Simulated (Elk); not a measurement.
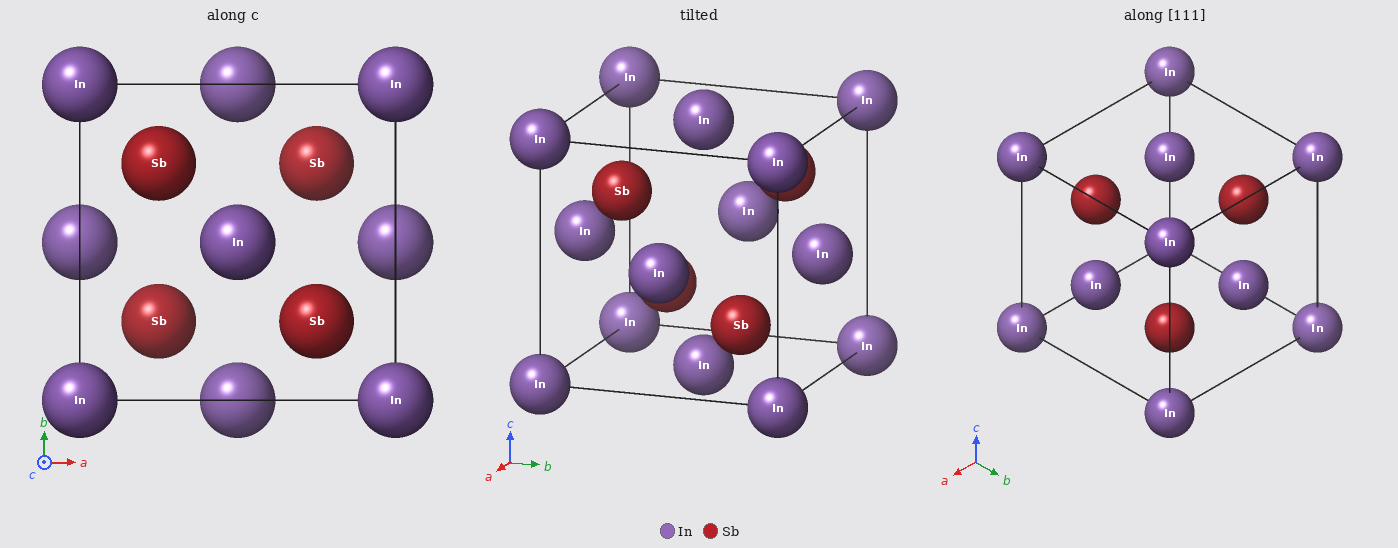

Spheres-only representation of a periodic structure, projected along the c axis, slightly off an axis and along [111]. The conventional unit cell is drawn as a box.

What is this?

- The stoichiometry is InSb.
- The atoms follow space group F-43m (No. 216); the Bravais lattice is face-centred cubic.
- This arrangement goes by the name zinc blende (sphalerite type).
- Cell content 4 In, 4 Sb; Z = 4.
- Each In atom has four Sb in a tetrahedral arrangement around it. Sb is surrounded by four In in a tetrahedral arrangement.

Provenance: a structure as deposited in the Crystallography Open Database. Earlier steps of the study may have refined or changed the cell and positions. A calculation with Elk used it as input.

Timing: the Elk run behind this (2 atoms in its input) needed 1.7 min on one thread of Arm Neoverse N1. Launch command: `OMP_NUM_THREADS=1 elk`. The host was shared with other jobs.
